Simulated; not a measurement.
# Fe₃Ge: which moments are parallel?

Fe₃Ge in the hexagonal space group P6₃/mmc. Collinear spins, PBEsol. Red arrows stand for moments up, blue ones for moments down; the arrows' direction in space is only a way to draw them. Other atoms are drawn small. Thin lines mark a cell that repeats in the calculation.

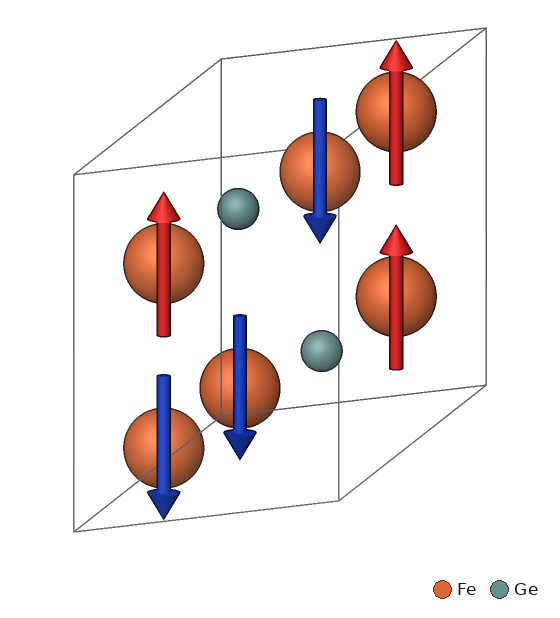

The Fe atoms carry 1.76 μB each, as the program attributes them to the atoms. Counted once each, as many moments point up as down, so the order is antiferromagnetic. One run doesn't tell whether another order has a lower energy.

Measured cost: 1.7 min on 8 threads of Arm Neoverse V2, shared host (SCF, PBEsol, spin-polarised, Fe3Ge, 8 atoms, k-mesh 8×8×10, cutoff 420 eV).
